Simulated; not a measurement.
Run report: SrIr2, density-of-states calculation

SrIr2 (Fd-3m, 6 atoms in the cell), computed with DFT PBE, spin-orbit coupling, plane waves, PAW.

The structure derives from an entry of the Crystallography Open Database. Figures and captions count atoms from 1; the log counts them from 0 in places.

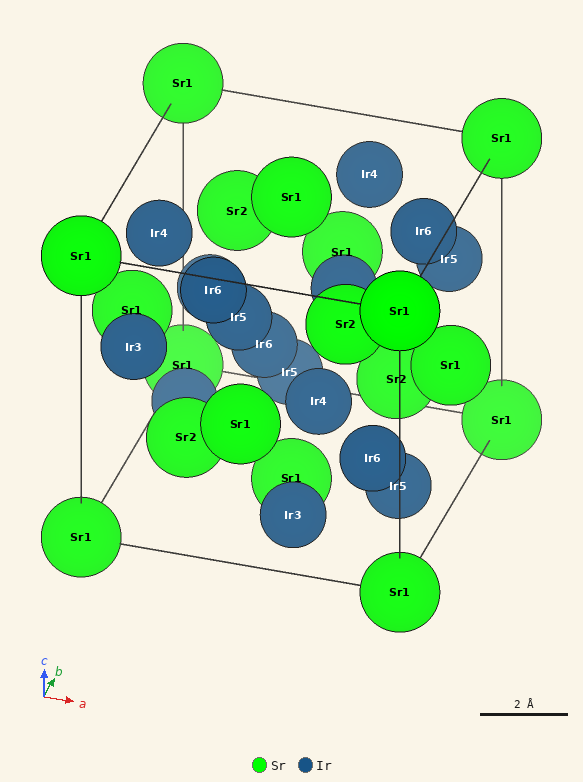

**Figure 1.** The input geometry (spheres-only view of the cell 4 times as large as that of the calculation, set on its symmetry axes, seen at an oblique angle; atoms are numbered from 1 in the order of the input).

### Input
```yaml
crystal:
  lattice:
    - [0.0, 3.8731333677, 3.8731333677]
    - [3.8731333677, 0.0, 3.8731333677]
    - [3.8731333677, 3.8731333677, 0.0]
  atoms:
    - { symbol: Sr, position: [0.0, 0.0, 0.0] }
    - { symbol: Sr, position: [0.25, 0.25, 0.25] }
    - { symbol: Ir, position: [0.625, 0.625, 0.625] }
    - { symbol: Ir, position: [0.125, 0.625, 0.625] }
    - { symbol: Ir, position: [0.625, 0.625, 0.125] }
    - { symbol: Ir, position: [0.625, 0.125, 0.625] }
basis:
  ecutwfc: 420
  ecutrho_ratio: 4
kpoints:
  mp_grid: { grid: [10, 10, 10] }
hamiltonian:
  xc: pbe
scf:
  occupations: { method: gaussian, width: 0.05 }
output:
  forces: true
  stress: true
  eigenvalues: true
  populations: true
  dos: { projected: true, de: 0.02 }
magnetization:
  noncollinear: true
  spin_orbit: true
```

Machine: 2 threads of AMD EPYC (Zen 5), 16 GiB of memory available, shared host.

Run as:
```bash
dft run input.yaml --threads 2 --pin off --max-ram 5120MiB --backend cpu --events-out ev --progress --plain --runs-dir out
```

### The program's output
```
Engine: dft, x86_64-unknown-linux-gnu
Pseudopotentials: kind: paw_fr
Pseudopotential: Sr, paw_fr, valence charge 10, recommended cutoff 420 eV (normal), Sr.paw#standard-fr
Pseudopotential: Ir, paw_fr, valence charge 17, recommended cutoff 420 eV (normal), Ir.paw#standard-fr
Functional definition: PBE
  parameter kappa = 0.804
  parameter beta = 0.06672455060314922
  exchange = pbe_x(kappa = kappa, mu = beta*pi^2/3)
  correlation = pbe_c(beta = beta)
non-collinear run that drives no moment, with spin-orbit: no starting moment large enough to seed its density (crystal.atoms[].spin), no starting occupations that ask for one, no magnetisation constraint and no magnetic field, so the semilocal B_xc is pinned to zero
Crystal: 6 atoms, lattice volume = 116.203 Å³
Basis set: ecut = 420 eV, 2229 PW (Γ), exchange–correlation on 80×80×80 points (8 copies of the dense FFT grid, shifted against one another)
Bands: 106, of which v1, the nominal top of the filled ones, is band 88 counted from 1 (87 counted from 0)
Symmetry: 48 space group operations + 48 with time reversal
Magnetic group: BNS 227.129 (UNI 1631), of the structure as read, at distance tolerance 4.9e-5 Å
k-points: 47 of 1000
Projection manifold: j_resolved (fully-relativistic pseudo-atomic orbitals)
Non-local potential: Sr, projectors of the file, l = 0: 3, l = 1: 4, l = 2: 4
Non-local potential: Ir, projectors of the file, l = 0: 3, l = 1: 4, l = 2: 4, l = 3: 2
PAW form: soft (Blöchl's): semilocal exchange-correlation on the pseudo side does not see the compensation charge
PAW one-centre angular grid: Sr, 110 points (default); XC on 64 Gauss nodes
PAW one-centre angular grid: Ir, 590 points (default); XC on 64 Gauss nodes
Initial density: superposition of atomic densities (chi_scale 0.1, normalization cell, long waves kept (reshape's long-wave potential 0.00 eV rms))
Initial wavefunctions: pseudopotential atomic-orbital guess
Functional: x = pbe(κ = 0.804, μ = 0.2195149727645171), c = pbe(β = 0.06672455060314922)
SCF iter   1: F=—  HF=-54966.184887 eV  |F-HF|=—  |Δ(HF+E_count)|=         —  Δρ=1.14e-1  dr2=3.57e1  dr2_m=0.00e0 (ungated)  ethr=3.10e-3  |M|=0.00e0 ∫|m|=0.00e0 μB  |m|>n=0.0e0 m-floor=0.0e0 τ_xc=0.0e0  β_m=0.30  ⟨swp⟩=7.6  Hψ=12250  notcnv=0  defer=60
preconditioner: auto → Kerker (q_TF=auto, 2.605 Å⁻¹)  [metal: Δε(μ)=0.024 eV  Ē_g=8.541 eV  σ=0.050 eV  W_gap=0.25  n_scr=26 (ndim 8)  ℏωp=24.8 eV  f_vac=0.000  D(μ)=2.63/eV (n_scr^D=14)]
spin=Noncollinear: Kerker preconditioning applied to the charge; magnetization (m_x, m_y, m_z) channels mix plain (no charge-response kernel on spin).
SCF iter   2: F=—  HF=-54961.806049 eV  |F-HF|=—  |Δ(HF+E_count)|=    4.38e0  Δρ=5.60e-2  dr2=9.18e0  dr2_m=0.00e0 (ungated)  ethr=3.10e-3  |M|=0.00e0 ∫|m|=0.00e0 μB  |m|>n=0.0e0 m-floor=0.0e0 τ_xc=0.0e0  β_m=0.43  ⟨swp⟩=2.8  Hψ=4024  notcnv=0  defer=446
SCF iter   3: F=—  HF=-54960.199182 eV  |F-HF|=—  |Δ(HF+E_count)|=    1.61e0  Δρ=1.81e-2  dr2=7.32e-1  dr2_m=0.00e0 (ungated)  ethr=3.10e-3  |M|=0.00e0 ∫|m|=0.00e0 μB  |m|>n=0.0e0 m-floor=0.0e0 τ_xc=0.0e0  β_m=0.72  ⟨swp⟩=3.3  Hψ=3707  notcnv=0  defer=452
SCF iter   4: F=—  HF=-54959.996632 eV  |F-HF|=—  |Δ(HF+E_count)|=   2.03e-1  Δρ=7.17e-3  dr2=6.34e-2  dr2_m=0.00e0 (ungated)  ethr=8.31e-4  |M|=0.00e0 ∫|m|=0.00e0 μB  |m|>n=0.0e0 m-floor=0.0e0 τ_xc=0.0e0  β_m=0.84  ⟨swp⟩=2.9  Hψ=4340  notcnv=0  defer=530
SCF iter   5: F=—  HF=-54959.987601 eV  |F-HF|=—  |Δ(HF+E_count)|=   9.03e-3  Δρ=1.38e-3  dr2=1.87e-3  dr2_m=0.00e0 (ungated)  ethr=7.20e-5  |M|=0.00e0 ∫|m|=0.00e0 μB  |m|>n=0.0e0 m-floor=0.0e0 τ_xc=0.0e0  β_m=0.92  ⟨swp⟩=2.0  Hψ=3289  notcnv=0  defer=532
SCF iter   6: F=—  HF=-54959.987541 eV  |F-HF|=—  |Δ(HF+E_count)|=   6.02e-5  Δρ=2.64e-4  dr2=1.33e-4  dr2_m=0.00e0 (ungated)  ethr=2.12e-6  |M|=0.00e0 ∫|m|=0.00e0 μB  |m|>n=0.0e0 m-floor=0.0e0 τ_xc=0.0e0  β_m=0.96  ⟨swp⟩=2.1  Hψ=3350  notcnv=0  defer=532
SCF iter   7: F=—  HF=-54959.987551 eV  |F-HF|=—  |Δ(HF+E_count)|=   9.70e-6  Δρ=7.63e-5  dr2=2.03e-5  dr2_m=0.00e0 (ungated)  ethr=1.51e-7  |M|=0.00e0 ∫|m|=0.00e0 μB  |m|>n=0.0e0 m-floor=0.0e0 τ_xc=0.0e0  β_m=0.98  ⟨swp⟩=2.3  Hψ=3405  notcnv=0  defer=532
SCF iter   8: F=—  HF=-54959.987361 eV  |F-HF|=—  |Δ(HF+E_count)|=   1.90e-4  Δρ=2.20e-5  dr2=1.42e-6  dr2_m=0.00e0 (ungated)  ethr=2.31e-8  |M|=0.00e0 ∫|m|=0.00e0 μB  |m|>n=0.0e0 m-floor=0.0e0 τ_xc=0.0e0  β_m=0.99  ⟨swp⟩=2.0  Hψ=3541  notcnv=0  defer=532
SCF iter   9: F=-54959.987361 eV  HF=-54959.987361 eV  |F-HF|=3.88e-8  |Δ(HF+E_count)|=   1.43e-7  Δρ=5.42e-6  dr2=8.29e-8  dr2_m=0.00e0 (ungated)  ethr=1.14e-10  |M|=0.00e0 ∫|m|=0.00e0 μB  |m|>n=0.0e0 m-floor=0.0e0 τ_xc=0.0e0  ⟨swp⟩=12.0  Hψ=13064  notcnv=0
SCF 1 converged in 9 iterations: F = -54959.987361 eV  dr2 = 8.29e-8
  greatest PAW one-centre occupation: 1.000 electrons in one spin orbital (limit 2), on the Ir atom at site 4 (counted from 0), in its partial waves of l = 0
SCF converged after 9 iterations
Magnetization: |M| = 0.0000 μB,  M = (+0.0000, +0.0000, +0.0000) μB
Absolute magnetization: 0.0000 μB (∫|m|)
  site 0: m = (+0.0000, +0.0000, +0.0000) μB, |m| = 0.0000 μB  (R = 1.32 Å)
  site 1: m = (+0.0000, +0.0000, +0.0000) μB, |m| = 0.0000 μB  (R = 1.32 Å)
  site 2: m = (+0.0000, +0.0000, +0.0000) μB, |m| = 0.0000 μB  (R = 1.13 Å)
  site 3: m = (+0.0000, +0.0000, +0.0000) μB, |m| = 0.0000 μB  (R = 1.13 Å)
  site 4: m = (+0.0000, +0.0000, +0.0000) μB, |m| = 0.0000 μB  (R = 1.13 Å)
  site 5: m = (+0.0000, +0.0000, +0.0000) μB, |m| = 0.0000 μB  (R = 1.13 Å)
Free energy (F): -54959.987361 eV
Harris-Foulkes:  -54959.987361 eV  (|F-HF|=3.88e-8)
Internal energy: -54959.977420 eV  (E = F + TS)
E sigma→0 (E₀):  -54959.982390 eV
Entropy (-TS):   -0.009941 eV (-1.657 meV/atom)
Fermi energy:    16.776707 eV
--- Per-component energies (eV) ---
  E_band       = -877.348400
  E_kinetic    = 2980.110507
  E_local      = -7778.504207  (includes V_loc(G=0)·N_el)
  E_nonlocal   = 668.293475
  E_hartree    = 2887.661885
  E_xc         = -1417.247796
  E_vxc        = -1523.159779  (∫ρ·V_xc dr)
  E_paw        = -42386.906107  (= ΣΔE_a)
  E_vpaw       = -999.429273  (= ΣTr[D̂ρ^β])
  E_aug_tail   = 0.000251  (compensation charges beyond the density's cutoff)
  E_ewald      = -9913.385427
  E_smearing   = -0.009941  (= −TS)
  E_closure    = 0.000000  (closes the sum)
  Σ components = -54959.987361   (vs F -54959.987361, Δ=0.00e0)
--- Forces (eV/Å), atoms counted from 1 ---
  atom   1  Sr     0.00000000     0.00000000    -0.00000000
  atom   2  Sr     0.00000000     0.00000000    -0.00000000
  atom   3  Ir     0.00000000    -0.00000000    -0.00000000
  atom   4  Ir     0.00000000    -0.00000000     0.00000000
  atom   5  Ir     0.00000000    -0.00000000    -0.00000000
  atom   6  Ir     0.00000000    -0.00000000     0.00000000
  max |Σ_I F_I| component: 3.01e-17 eV/Å
--- Stress (GPa, compression-positive) ---
        0.454941      -0.000000      -0.000000
       -0.000000       0.454941       0.000000
        0.000000       0.000000       0.454941
  P = ⅓ Tr σ = 0.4549 GPa (4.549 kbar)
--- Band table (eV; the first three rows and the last of 47) ---
  k-point 0: bands = ["-74.6801", "-74.6801", "-74.6404", "-74.6404", "-74.6404", "-74.6404", "-74.6404", "-74.6404", "-41.5971", "-41.5971", "-41.5899", "-41.5899", "-41.5899", "-41.5899", "-41.4777", "-41.4777", "-28.4379", "-28.4379", "-28.2692", "-28.2692", "-28.1338", "-28.1338", "-28.1338", "-28.1338", "-27.8496", "-27.8496", "-27.8496", "-27.8496", "-27.8250", "-27.8250", "-27.8250", "-27.8250", "-17.3322", "-17.3322", "-17.1345", "-17.1345", "-0.4490", "-0.4490", "0.0148", "0.0148", "0.6199", "0.6199", "0.6199", "0.6199", "1.1576", "1.1576", "1.1576", "1.1576", "8.7239", "8.7239", "11.5742", "11.5742", "11.5823", "11.5823", "11.6783", "11.6783", "11.6783", "11.6783", "12.9182", "12.9182", "12.9182", "12.9182", "13.4890", "13.4890", "13.4890", "13.4890", "13.9722", "13.9722", "15.8719", "15.8719", "15.8719", "15.8719", "16.1855", "16.1855", "16.1855", "16.1855", "16.3485", "16.3485", "16.7679", "16.7679", "16.8202", "16.8202", "16.8202", "16.8202", "17.3458", "17.3458", "17.3458", "17.3458", "17.7692", "17.7692", "17.9593", "17.9593", "18.2048", "18.2048", "18.2048", "18.2048", "18.7282", "18.7282", "19.0244", "19.0244", "19.0244", "19.0244", "21.0474", "21.0474", "21.4617", "21.4617"]
  k-point 1: bands = ["-74.6794", "-74.6794", "-74.6411", "-74.6411", "-74.6404", "-74.6404", "-74.6404", "-74.6404", "-41.5964", "-41.5964", "-41.5899", "-41.5899", "-41.5884", "-41.5884", "-41.4798", "-41.4798", "-28.4316", "-28.4316", "-28.2666", "-28.2666", "-28.1344", "-28.1344", "-28.1279", "-28.1279", "-27.8574", "-27.8574", "-27.8520", "-27.8520", "-27.8289", "-27.8289", "-27.8267", "-27.8267", "-17.3283", "-17.3283", "-17.1382", "-17.1382", "-0.4424", "-0.4424", "-0.0058", "-0.0058", "0.6155", "0.6155", "0.6439", "0.6439", "1.1420", "1.1420", "1.1634", "1.1634", "8.8250", "8.8250", "11.6249", "11.6249", "11.6601", "11.6601", "11.7250", "11.7250", "11.7349", "11.7349", "12.9473", "12.9473", "12.9535", "12.9535", "13.4568", "13.4568", "13.5011", "13.5011", "13.9671", "13.9671", "15.7603", "15.7603", "15.7985", "15.7985", "16.0602", "16.0602", "16.1377", "16.1377", "16.2434", "16.2434", "16.6034", "16.6034", "16.7494", "16.7494", "16.7772", "16.7772", "17.1732", "17.1732", "17.4777", "17.4777", "17.4860", "17.4860", "17.9062", "17.9062", "17.9888", "17.9888", "18.2969", "18.2969", "18.8507", "18.8507", "19.1279", "19.1279", "19.3134", "19.3134", "21.0660", "21.0660", "21.3760", "21.3760"]
  k-point 2: bands = ["-74.6773", "-74.6773", "-74.6432", "-74.6432", "-74.6404", "-74.6404", "-74.6404", "-74.6404", "-41.5953", "-41.5953", "-41.5898", "-41.5898", "-41.5834", "-41.5834", "-41.4856", "-41.4856", "-28.4151", "-28.4151", "-28.2577", "-28.2577", "-28.1367", "-28.1367", "-28.1109", "-28.1109", "-27.8818", "-27.8818", "-27.8631", "-27.8631", "-27.8355", "-27.8355", "-27.8287", "-27.8287", "-17.3174", "-17.3174", "-17.1485", "-17.1485", "-0.4246", "-0.4246", "-0.0581", "-0.0581", "0.6045", "0.6045", "0.7040", "0.7040", "1.1037", "1.1037", "1.1780", "1.1780", "9.1076", "9.1076", "11.7315", "11.7315", "11.8313", "11.8313", "11.8881", "11.8881", "11.9405", "11.9405", "13.0353", "13.0353", "13.0586", "13.0586", "13.3628", "13.3628", "13.5519", "13.5519", "13.9806", "13.9806", "15.4125", "15.4125", "15.5306", "15.5306", "15.8589", "15.8589", "15.8876", "15.8876", "16.0680", "16.0680", "16.2933", "16.2933", "16.3283", "16.3283", "16.5227", "16.5227", "16.7624", "16.7624", "17.0553", "17.0553", "17.3162", "17.3162", "17.9716", "17.9716", "18.2130", "18.2130", "18.6510", "18.6510", "18.9208", "18.9208", "19.4552", "19.4552", "19.7397", "19.7397", "20.9225", "20.9225", "21.1696", "21.1696"]
  k-point 46: bands = ["-74.6603", "-74.6603", "-74.6603", "-74.6603", "-74.6404", "-74.6404", "-74.6404", "-74.6404", "-41.5928", "-41.5928", "-41.5907", "-41.5907", "-41.5356", "-41.5356", "-41.5339", "-41.5339", "-28.3276", "-28.3276", "-28.2286", "-28.2286", "-28.1348", "-28.1348", "-28.0116", "-28.0116", "-27.9949", "-27.9949", "-27.9182", "-27.9182", "-27.8916", "-27.8916", "-27.8381", "-27.8381", "-17.2321", "-17.2321", "-17.2317", "-17.2317", "-0.3320", "-0.3320", "-0.2599", "-0.2599", "0.5795", "0.5795", "0.8637", "0.8637", "1.0173", "1.0173", "1.2277", "1.2277", "11.2542", "11.2542", "11.2701", "11.2701", "12.7756", "12.7756", "12.8384", "12.8384", "13.1295", "13.1295", "13.3080", "13.3080", "13.3893", "13.3893", "13.4618", "13.4618", "13.9038", "13.9038", "14.0153", "14.0153", "14.1469", "14.1469", "14.1859", "14.1859", "14.4582", "14.4582", "14.7560", "14.7560", "14.8301", "14.8301", "15.2088", "15.2088", "15.4523", "15.4523", "15.9201", "15.9201", "16.0892", "16.0892", "16.1970", "16.1970", "16.9446", "16.9446", "16.9738", "16.9738", "18.2073", "18.2073", "18.4072", "18.4072", "20.6277", "20.6277", "20.7009", "20.7009", "20.9310", "20.9310", "21.0415", "21.0415", "22.1475", "22.1475"]
--- Löwdin populations: 6 sites ---
  site symbol       q [e]
     0     Sr      8.6100
     1     Sr      8.6100
     2     Ir     17.3109
     3     Ir     17.3109
     4     Ir     17.3109
     5     Ir     17.3109
  spilling = 0.017460 (of n_electrons = 88.000000)
```

### File populations.tsv
```
# site	symbol	l	j	q
# orbitals = lowdin
# n_electrons = 88.000000
# spilling = 0.017460
0	Sr	0_4S	0.5	1.961284
0	Sr	0_5S	0.5	0.667104
0	Sr	1_4P	0.5	1.995242
0	Sr	1_4P	1.5	3.986356
1	Sr	0_4S	0.5	1.961284
1	Sr	0_5S	0.5	0.667104
1	Sr	1_4P	0.5	1.995242
1	Sr	1_4P	1.5	3.986356
2	Ir	0_5S	0.5	1.989440
2	Ir	0_6S	0.5	1.197561
2	Ir	1_5P	0.5	1.998971
2	Ir	1_5P	1.5	3.996136
2	Ir	2_5D	1.5	3.517858
2	Ir	2_5D	2.5	4.610914
3	Ir	0_5S	0.5	1.989440
3	Ir	0_6S	0.5	1.197561
3	Ir	1_5P	0.5	1.998971
3	Ir	1_5P	1.5	3.996136
3	Ir	2_5D	1.5	3.517858
3	Ir	2_5D	2.5	4.610914
4	Ir	0_5S	0.5	1.989440
4	Ir	0_6S	0.5	1.197561
4	Ir	1_5P	0.5	1.998971
4	Ir	1_5P	1.5	3.996136
4	Ir	2_5D	1.5	3.517858
4	Ir	2_5D	2.5	4.610914
5	Ir	0_5S	0.5	1.989440
5	Ir	0_6S	0.5	1.197561
5	Ir	1_5P	0.5	1.998971
5	Ir	1_5P	1.5	3.996136
5	Ir	2_5D	1.5	3.517858
5	Ir	2_5D	2.5	4.610914
```

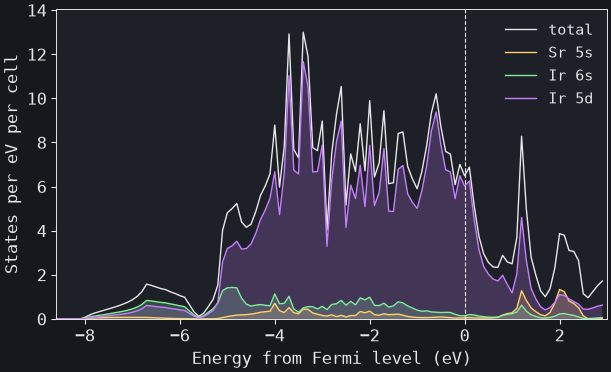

**Figure 2.** Density of states (projected on Löwdin-orthogonalised atomic shells), with energies from the Fermi level. There are states at the Fermi level: a metal at this level of theory.

### Key numbers

```tsv
quantity	value
outcome	converged
space group (tolerance 0.01 Å)	Fd-3m (227)
electrons treated	88
free energy	−54959.9874 eV
Fermi energy	16.777 eV
gap on the k-point mesh	none (metallic)
net moment of the cell	0.00 μB
integrated absolute moment	0.00 μB
pressure	0.45 GPa
largest force (length of the vector)	under 0.001 eV/Å
wall time	24 s (CPU time 48 s)
peak memory	1.2 GiB
```
